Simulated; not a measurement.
# The crystal structure of SiO₂

Quartz (SiO₂), trigonal, space group P3₁21 (No. 152); a = 4.868 Å and c = 5.377 Å. Cell and atoms were relaxed with r²SCAN with rVV10 dispersion.

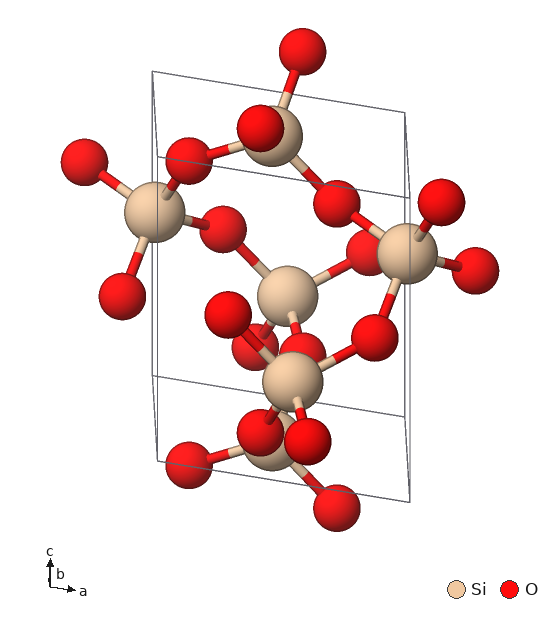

Thin lines mark the conventional cell. Atoms beyond the cell are drawn where they complete the neighbours of those inside.

## Read from the plot

1. By how many O atoms is Si surrounded, and in which shape?
2. And seen from O: to which atoms is it bound?
3. Which formula do these two numbers give?

## Answers

1. Four O, at the corners of a tetrahedron, 1.61–1.62 Å away.
2. To two Si.
3. Each Si has 4 bonds to O and each O has 2 to Si, so there are 4/2 = 2 O for each Si: SiO₂.

Measured cost: 45 s on 4 threads of Arm Neoverse V2, shared host (cell relaxation, r2SCAN+rVV10, SiO2, 9 atoms, k-mesh 6×6×4, cutoff 500 eV).
